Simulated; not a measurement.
# Match the bands to the compounds

SnBr₂ and SnI₂ in single layers of one structure, both calculated with the PBE functional. They differ in one element alone, Br and I, which stand in one column of the periodic table. Each panel has its zero at its own valence-band top.

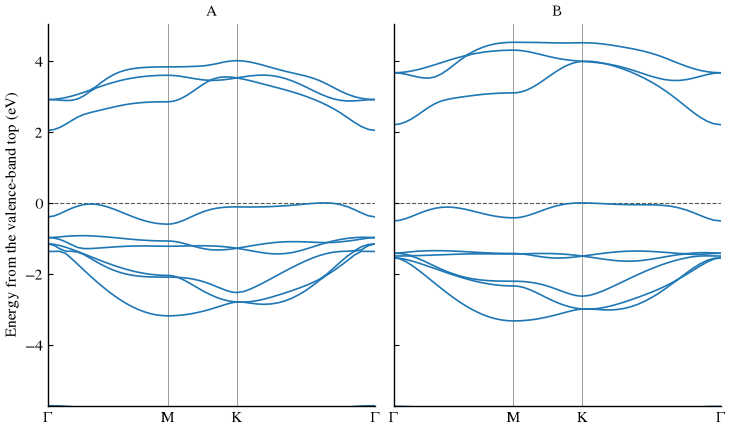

**Which panel shows which compound? The gap falls down the column in these runs.**

A is SnI₂ and B is SnBr₂.

| compound | a (Å) | gap on the path (eV) | kind | valence top | conduction bottom |
| --- | --- | --- | --- | --- | --- |
| SnBr₂ | 4.38 | 2.20 | indirect | K | Γ |
| SnI₂ | 4.58 | 2.04 | indirect | between Γ and K (about 35 % of the way from Γ) | Γ |

Both gaps are indirect on this path. Spin–orbit coupling is left out, which matters most for the heaviest of them.

Measured cost of the runs behind these results (SCF and bands, PBE, 3 atoms, k-mesh 7×7×1, cutoff 420 eV), on shared hosts:

| formula | hardware | wall time |
| --- | --- | --- |
| SnBr2 | 4 threads of Intel Xeon 6975P-C (Granite Rapids) | 2.2 s |
| SnI2 | 4 threads of Intel Xeon Platinum 8488C (Sapphire Rapids) | 3.5 s |
